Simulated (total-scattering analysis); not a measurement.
# Simulated diffraction from liquid Ni

Liquid Ni at 2120 K, in a periodic box of 600 atoms; classical molecular dynamics, EAM universal-3 functions (Foiles, Baskes and Daw, Phys. Rev. B 33, 7983 (1986)). The density is 8.15 g/cm³, the mean pressure 10.0 GPa. All curves are averages over 8.0 ps. How it was made: 600 atoms placed at random at 7.86 g/cm³, melted at 2330 K for 8 ps, cooled at 100 K/ps.

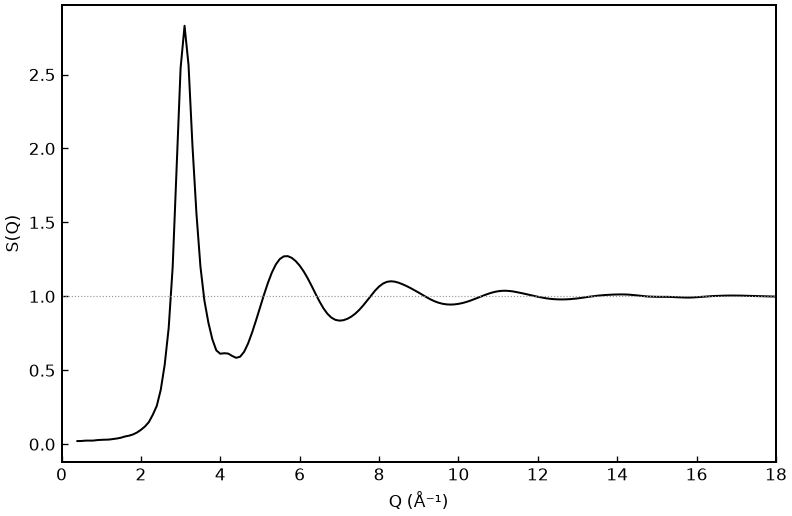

S(Q) has its highest peak at Q = 3.10 Å⁻¹, where it reaches about 2.8. With a single element every pair has the same weight, so X-rays and neutrons give the same S(Q). The nearest neighbours lie 2.39 Å apart, so the product of peak position and distance is 7.4. For close-packed liquid metals it lies between 7.3 and 7.8. Further peaks follow at 5.7 and 8.3 Å⁻¹, lower and lower as S(Q) settles to 1.

Measured cost: 7.2 s on 1 thread of Arm Neoverse V2, shared host (LAMMPS, dynamics of 12657 steps in all, Ni, 600 atoms).
